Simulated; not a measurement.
# BGe (sextet): correlated methods under varied settings

Aim: run BGe (sextet) at one geometry under a spread of methods and options, and see what each costs and gives.

Method: the settings change from run to run; program: unnamed code, Gaussian basis.

20 further runs of the same task are left out: 5 that didn't finish, 15 set aside as unsound or not needed.

**1. The geometry**

The geometry is a PBE0/def2-TZVP stationary point (not a proven minimum) of the parent state, kept for this charge and spin. No spin-orbit coupling is included. The filled d shell of Ge may be among the frozen orbitals whatever the setting's name suggests; the logs give the count.

2 atoms, charge 0, spin multiplicity 6.

Atoms are counted from 1 here; the program's logs count them from 0.

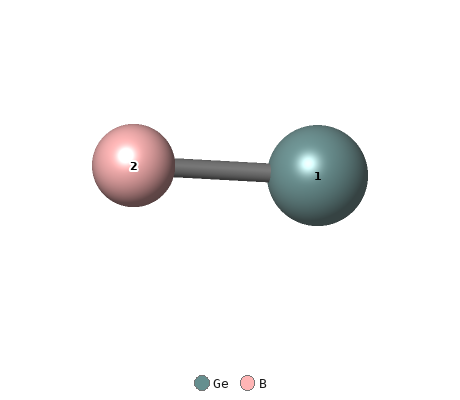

The structure; germanium teal, boron pink; atoms are numbered from 1 in the order of the file.

**2. CCSD(T) on UHF/cc-pVTZ**

File in.yaml:

```yaml
crystal:
  periodic: [false, false, false]
  atoms:
    - {symbol: Ge, position_ang: [0.000000, 0.000000, 0.000000]}
    - {symbol: B, position_ang: [0.000000, 0.000000, 1.977400]}
basis:
  gaussian: {orbitals: cc-pVTZ, fitting: {mean_field: def2-universal-jkfit}}
magnetization: {spin_polarized: true, initial_magnetization: 5}
hamiltonian: {pseudopotentials: {relativity: scalar}}
correlation: {method: ccsd_t, electrons: outside_noble_gas}
scf: {lower_state_search: off}
```

Started as:

```bash
dft run in.yaml --threads 1 --pin off --events-out ev --progress --plain --max-ram 2393MiB
```

What it wrote (excerpt; [...] marks lines left out):

```text
Functional definition: HF
  name "HF"
  cite "Fock, Z. Phys. 61, 126 (1930) doi:10.1007/BF01340294"
  parent pbe
[...]
341 factors; integrals over basis functions are off by at most 2.6e-1 eV
[...]
mean field -57606.76225060 eV, -2117.0094654436 hartree, gradient 8.6e-7 eV, S^2 8.756777; 0 other end points of the search recorded, 0 dependent functions left out
15 core orbitals not correlated: weight in the atoms' cores, before any rotation towards them, 1.000 or more for the frozen orbitals, at most 0.000 for the correlated occupied ones
reference -57606.76225060 eV, -2117.0094654436 hartree; 6, 1 occupied and 52, 57 virtual orbitals, 341 factors
second order -2.45228960 eV of doubles, -0.00000000 eV of singles
cycle   1  -2.80884958 eV  change   -3.6e-1 eV  update   5.9e-2
[...]
cycle  11  -2.98925457 eV  change    1.4e-7 eV  update   3.9e-6
perturbative correction -0.14712001 eV, -0.0054065606 hartree
Total energy: -57609.89862517 eV, -2117.1247250833 hartree
Relativity: scalar
Checks for a lower state left out: stability, starts, cluster_reference, orbital_swaps, neighbouring_geometries, increment
```

Run time: 0.99 s. Hardware: 1 thread of Arm Neoverse V2, shared host.

From the report: ⟨S²⟩ of the determinant 8.757 (pure sextet: 8.75); correlation -3.1364 eV; T1 0.030; largest double amplitude 0.09.

**3. BCCD on UHF/def2-mTZVP**

File in.yaml:

```yaml
crystal:
  periodic: [false, false, false]
  atoms:
    - {symbol: Ge, position_ang: [0.000000, 0.000000, 0.000000]}
    - {symbol: B, position_ang: [0.000000, 0.000000, 1.977400]}
basis:
  gaussian: {orbitals: def2-mTZVP}
magnetization: {spin_polarized: true, initial_magnetization: 5}
correlation: {method: bccd, electrons: outside_noble_gas}
accuracy: high
```

Launched as before.

What it wrote (excerpt; [...] marks lines left out):

```text
Functional definition: HF
  name "HF"
  cite "Fock, Z. Phys. 61, 126 (1930) doi:10.1007/BF01340294"
  parent pbe
[...]
895 factors; integrals over basis functions are off by at most 4.4e-9 eV
[...]
mean field -57139.15912932 eV, -2099.8253676894 hartree, gradient 2.4e-8 eV, S^2 8.755326; 3 other end points of the search recorded, 0 dependent functions left out
determinant -57139.15912932 eV, -2099.8253676894 hartree, with singles and doubles -57141.61778145 eV, -2099.9157214886 hartree
determinant -57136.40618960 eV, -2099.7241990208 hartree, with singles and doubles -57138.47882185 eV, -2099.8003668509 hartree
15 core orbitals not correlated: weight in the atoms' cores, before any rotation towards them, 1.000 or more for the frozen orbitals, at most 0.000 for the correlated occupied ones
reference -57139.15912932 eV, -2099.8253676894 hartree; 6, 1 occupied and 34, 39 virtual orbitals, 895 factors
second order -1.96549419 eV of doubles, -0.00000000 eV of singles
cycle   1  -2.47029412 eV  change   -1.4e-1 eV  update   2.2e-2
[...]
cycle  22  -2.48647945 eV  change   4.9e-10 eV  update  4.8e-10
Total energy: -57141.64560877 eV, -2099.9167441238 hartree
```

Run time: 3.3 s. Hardware: 1 thread of Arm Neoverse V2, shared host.

From the report: ⟨S²⟩ of the determinant 8.755 (pure sextet: 8.75); correlation -2.4865 eV; largest double amplitude 0.10.

**4. HF/def2-SVPD**

File in.yaml:

```yaml
crystal:
  periodic: [false, false, false]
  atoms:
    - {symbol: Ge, position_ang: [0.000000, 0.000000, 0.000000]}
    - {symbol: B, position_ang: [0.000000, 0.000000, 1.977400]}
basis:
  gaussian: {orbitals: def2-SVPD}
magnetization: {spin_polarized: false, initial_magnetization: 5}
hamiltonian: {xc: hf}
output: {orbitals: {seedname: orbitals}}
```

Same command.

What it wrote:

```text
Functional definition: HF
  name "HF"
  cite "Fock, Z. Phys. 61, 126 (1930) doi:10.1007/BF01340294"
  parent pbe
  exchange = exact_x
  correlation = 0
568 factors; integrals over basis functions are off by at most 6.8e-4 eV
mean field evaluation 1: about -57129.6778 eV, gradient 1.0e1 eV
mean field evaluation 2: about -57129.6979 eV, gradient 1.0e1 eV
mean field evaluation 4: about -57131.3518 eV, gradient 1.8e0 eV
mean field evaluation 8: about -57131.4001 eV, gradient 1.8e-1 eV
mean field evaluation 16: about -57099.1542 eV, gradient 1.5e2 eV
mean field -57131.40188491 eV, -2099.5402942154 hartree, gradient 1.5e-5 eV, S^2 8.750000; 0 other end points of the search recorded, 0 dependent functions left out
reference -57131.40188491 eV, -2099.5402942154 hartree; 21, 16 occupied and 37, 42 virtual orbitals, 568 factors
Total energy: -57131.40188491 eV, -2099.5402942154 hartree
```

It took 0.63 s on 1 thread of Arm Neoverse V2, shared host.

**5. MRCISD+Q(relaxed)(5,6)/STO-3G**

File in.yaml:

```yaml
crystal:
  periodic: [false, false, false]
  atoms:
    - {symbol: Ge, position_ang: [0.000000, 0.000000, 0.000000]}
    - {symbol: B, position_ang: [0.000000, 0.000000, 1.977400]}
basis:
  gaussian: {orbitals: STO-3G}
magnetization: {spin_polarized: false, initial_magnetization: 5}
correlation: {method: fic_mrcisd_q_relaxed, electrons: outside_noble_gas, active_space: {window: {electrons: 5, orbitals: 6}}}
```

Same command.

What it wrote (excerpt; [...] marks lines left out):

```text
Functional definition: HF
  name "HF"
  cite "Fock, Z. Phys. 61, 126 (1930) doi:10.1007/BF01340294"
  parent pbe
[...]
235 factors; integrals over basis functions are off by at most 3.7e-5 eV
[...]
mean field -56486.04523670 eV, -2075.8238748321 hartree, gradient 4.8e-6 eV, S^2 8.750000; 3 other end points of the search recorded, 0 dependent functions left out
reference -56486.04523670 eV, -2075.8238748321 hartree; 21, 16 occupied and 2, 7 virtual orbitals, 235 factors
state -56486.04523670 eV, -2075.8238748321 hartree
contracted CI cycle   1: correlation 0.00000000 eV, 0.0000000000 hartree, residual 4.30e0 eV
contracted CI cycle   2: correlation -0.74638996 eV, -0.0274293253 hartree, residual 1.05e0 eV
contracted CI cycle   3: correlation -0.81590422 eV, -0.0299839269 hartree, residual 5.61e-1 eV
contracted CI cycle   4: correlation -0.83505288 eV, -0.0306876272 hartree, residual 2.10e-1 eV
contracted CI cycle   5: correlation -0.83733974 eV, -0.0307716678 hartree, residual 9.41e-2 eV
contracted CI cycle   6: correlation -0.83796209 eV, -0.0307945389 hartree, residual 4.02e-2 eV
contracted CI cycle   7: correlation -0.83810697 eV, -0.0307998630 hartree, residual 2.13e-2 eV
contracted CI cycle   8: correlation -0.83815570 eV, -0.0308016540 hartree, residual 1.73e-2 eV
contracted CI cycle   9: correlation -0.83820211 eV, -0.0308033592 hartree, residual 2.31e-2 eV
contracted CI cycle  10: correlation -0.83824914 eV, -0.0308050877 hartree, residual 1.31e-2 eV
contracted CI cycle  11: correlation -0.83825878 eV, -0.0308054420 hartree, residual 3.51e-3 eV
contracted CI cycle  12: correlation -0.83825937 eV, -0.0308054636 hartree, residual 7.83e-4 eV
state -56486.04523670 eV, -2075.8238748321 hartree; corrected -56486.92439585 eV, -2075.8561833349 hartree
WARN: 1 active orbitals are nearly empty or full. The corrections depend on them more than the energy does, and are more stable in an active space without them
Total energy: -56486.92439585 eV, -2075.8561833349 hartree
```

It took 0.78 s on 1 thread of Arm Neoverse V2, shared host.

From the report: 4 determinants; active occupations 1.00, 1.00, 1.00, 1.00, 1.00, 0.00. The report marks this result as in doubt.

**6. CCSD on UHF/6-31G***

File in.yaml:

```yaml
crystal:
  periodic: [false, false, false]
  atoms:
    - {symbol: Ge, position_ang: [0.000000, 0.000000, 0.000000]}
    - {symbol: B, position_ang: [0.000000, 0.000000, 1.977400]}
basis:
  gaussian: {orbitals: "6-31G*"}
magnetization: {spin_polarized: true, initial_magnetization: 5}
correlation: {method: ccsd, electrons: outside_noble_gas}
```

Launched as before.

What it wrote (excerpt; [...] marks lines left out):

```text
Functional definition: HF
  name "HF"
  cite "Fock, Z. Phys. 61, 126 (1930) doi:10.1007/BF01340294"
  parent pbe
[...]
449 factors; integrals over basis functions are off by at most 7.7e-4 eV
[...]
mean field -57131.29274597 eV, -2099.5362834333 hartree, gradient 1.6e-6 eV, S^2 8.755384; 4 other end points of the search recorded, 0 dependent functions left out
determinant -57131.29274597 eV, -2099.5362834333 hartree, with singles and doubles -57133.70331980 eV, -2099.6248703877 hartree
determinant -57128.47805706 eV, -2099.4328455238 hartree, with singles and doubles -57130.51335279 eV, -2099.5076412622 hartree
15 core orbitals not correlated: weight in the atoms' cores, before any rotation towards them, 1.000 or more for the frozen orbitals, at most 0.000 for the correlated occupied ones
reference -57131.29274597 eV, -2099.5362834333 hartree; 6, 1 occupied and 29, 34 virtual orbitals, 449 factors
second order -1.90760004 eV of doubles, -0.00000000 eV of singles
cycle   1  -2.42469480 eV  change   -1.1e-1 eV  update   1.7e-2
[...]
cycle   9  -2.44551486 eV  change    2.1e-6 eV  update   5.1e-6
Total energy: -57133.73826083 eV, -2099.6261544466 hartree
```

Run time: 1.7 s. Hardware: 1 thread of Arm Neoverse V2, shared host.

From the report: ⟨S²⟩ of the determinant 8.755 (pure sextet: 8.75); correlation -2.4455 eV; T1 0.033; largest double amplitude 0.10.

**7. CCSD/cc-pVDZ**

File in.yaml:

```yaml
crystal:
  periodic: [false, false, false]
  atoms:
    - {symbol: Ge, position_ang: [0.000000, 0.000000, 0.000000]}
    - {symbol: B, position_ang: [0.000000, 0.000000, 1.977400]}
basis:
  gaussian: {orbitals: cc-pVDZ}
magnetization: {spin_polarized: false, initial_magnetization: 5}
hamiltonian: {xc: {name: r2SCAN}, pseudopotentials: {relativity: none}}
correlation: {method: ccsd, electrons: all}
accuracy: high
scf: {lower_state_search: off}
```

The command is unchanged.

What it wrote (excerpt; [...] marks lines left out):

```text
Functional definition: r2SCAN
  name "r2SCAN"
  cite "Furness, Kaplan, Ning, Perdew & Sun, J. Phys. Chem. Lett. 11, 8208 (2020) doi:10.1021/acs.jpclett.0c02405"
  cite "Furness, Kaplan, Ning, Perdew & Sun, J. Phys. Chem. Lett. 11, 9248 (2020) doi:10.1021/acs.jpclett.0c03077"
  parent r2scan
[...]
785 factors; integrals over basis functions are off by at most 4.4e-9 eV
[...]
mean field -57184.46647245 eV, -2101.4903818390 hartree, gradient 1.7e-8 eV, S^2 8.750000; 0 other end points of the search recorded, 0 dependent functions left out
reference -57137.85614341 eV, -2099.7774838403 hartree; 21, 16 occupied and 20, 25 virtual orbitals, 785 factors
second order -3.03762153 eV of doubles, -0.35273039 eV of singles
cycle   1  -3.51105328 eV  change   -1.3e-1 eV  update   5.8e-2
[...]
cycle  20  -3.67710708 eV  change   1.4e-11 eV  update   2.2e-9
Total energy: -57141.53325048 eV, -2099.9126150329 hartree
Checks for a lower state left out: stability, starts, cluster_reference, orbital_swaps, neighbouring_geometries, increment
```

It took 7.5 s on 1 thread of Arm Neoverse V2, shared host.

From the report: correlation -3.6771 eV; T1 0.012; largest double amplitude 0.10. The orbitals are Kohn-Sham ones, so correlation energy and T1 don't compare with those on Hartree-Fock orbitals.

**8. All runs side by side**

 † marks a result that the program doubts.

```csv
level,correlated,functions,energy (eV),time
CCSD(T) on UHF/cc-pVTZ (relativity set),outside noble gas,73,-57609.8986,0.99 s
BCCD on UHF/def2-mTZVP,outside noble gas,55,-57141.6456,3.3 s
HF/def2-SVPD,,58,-57131.4019,0.63 s
"MRCISD+Q(relaxed)(5,6)/STO-3G †",outside noble gas,23,-56486.9244,0.78 s
CCSD on UHF/6-31G*,outside noble gas,50,-57133.7383,1.7 s
CCSD/cc-pVDZ (on r2SCAN orbitals),all,41,-57141.5333,7.5 s
```

**9. Outcome**

| quantity | value |
| --- | --- |
| runs | 6 |
| quickest | HF/def2-SVPD, 0.63 s |
| slowest | CCSD/cc-pVDZ (on r2SCAN orbitals), 7.5 s |

Total energies in different bases, with other cores or another treatment of relativity can't be set against each other. CCSD/cc-pVDZ (on r2SCAN orbitals) took 12 times as long as HF/def2-SVPD; the jobs differ in more than the method.
